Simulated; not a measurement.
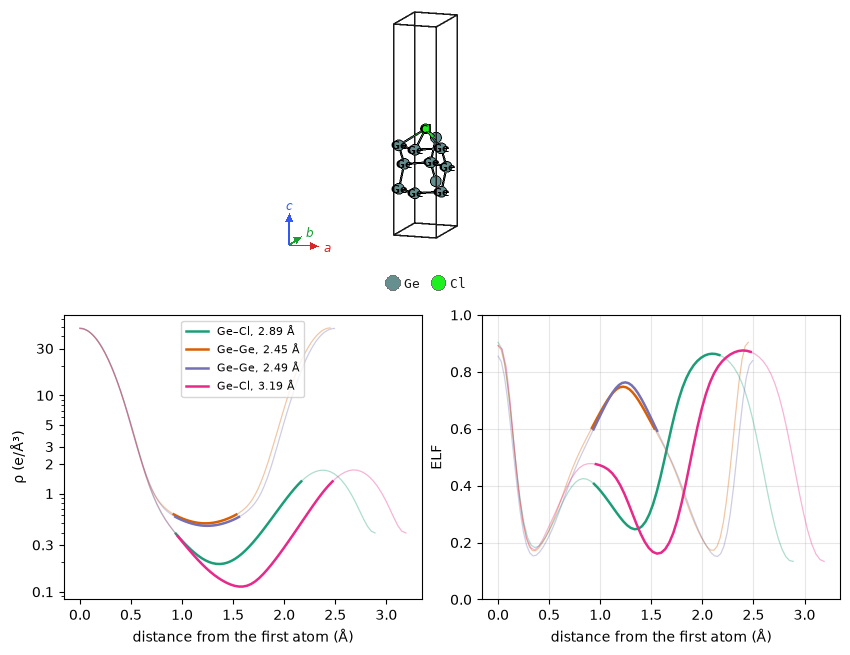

The picture shows: Ge6Cl (slab). Valence charge density (pseudo) and electron localisation function along straight lines between neighbouring atoms. Thin, pale parts lie inside the atomic spheres. The structure is drawn too.

A point of a scan over the structure, not its minimum; not relaxed (largest force 0.8 eV/Å); computed without spin polarisation; PAW files of the earlier set (soft_1).

Computed with DFT PBE, scalar-relativistic, plane waves, PAW.

In a PAW calculation such maps are meaningful between the atoms, not at the nuclei.

Input

```
crystal:
  lattice:
    - [4.0740542216, 0.0, 0.0]
    - [0.0, 5.761582734, 0.0]
    - [0.0, 0.0, 19.5242196567]
  atoms:
    - { symbol: Ge, position: [0.5, 0.0, 0.204873745] }
    - { symbol: Ge, position: [0.0, 0.25, 0.204873745] }
    - { symbol: Ge, position: [0.0, 0.500515658, 0.3087424243] }
    - { symbol: Ge, position: [0.5, 0.749484342, 0.3087424243] }
    - { symbol: Ge, position: [0.5, 0.0069199668, 0.410987983] }
    - { symbol: Ge, position: [0.0, 0.2430800332, 0.410987983] }
    - { symbol: Cl, position: [0.5, 0.5069199668, 0.4386459386] }
basis:
  ecutwfc: 420
kpoints:
  mp_grid: { grid: [7, 5, 1] }
hamiltonian:
  xc: pbe
  pseudopotentials: { kind: paw, paw: { folder: soft_1 } }
scf:
  occupations: { method: gaussian, width: 0.1 }
output:
  forces: true
  eigenvalues: true
  write_density: true
  write_potential: true
  elf: true
  volumetric_format: npy
relax:
  adjacent_minimum: "off"
  f_tol: 0.025
  max_steps: 16
  constraints: [{ sites: [0, 1, 2, 3, 4, 5] }, { sites: [6], fix: xy }]
efield:
  axis: 3
  dipole_correction: true
  ramp_width: 0.04
```

Command:

```sh
dft run input.yaml --threads 4 --pin off --max-ram 12288MiB --backend cpu --events-out ev --progress --plain --runs-dir out
```

The fields are those of the run's last geometry, not of the input's.

### Compare the contacts.

Ge–Cl (2.89 Å): ρ is about 0.2 e/Å³ halfway; the ELF peaks at about 0.85 in the valence shell of Cl, 0.8 Å from its nucleus, and drops to about 0.25 between the two atoms.
Ge–Ge (2.45 Å): the density is about 0.5 e/Å³ at the midpoint; the ELF peaks at about 0.75 between the atoms.
Ge–Ge (2.49 Å): ρ at the midpoint is about 0.47 e/Å³; the ELF peaks at about 0.75 between the atoms.
Ge–Cl (3.19 Å): ρ is about 0.11 e/Å³ halfway; the ELF is about 0.15 at the midpoint (no localised pair shows between them).

Cost: the PBE relaxation behind this (7 atoms in its input) needed 99 s of wall time on 4 threads of Arm Neoverse N1, with a peak memory of 0.98 GiB. The host was shared, and the program was a development build.
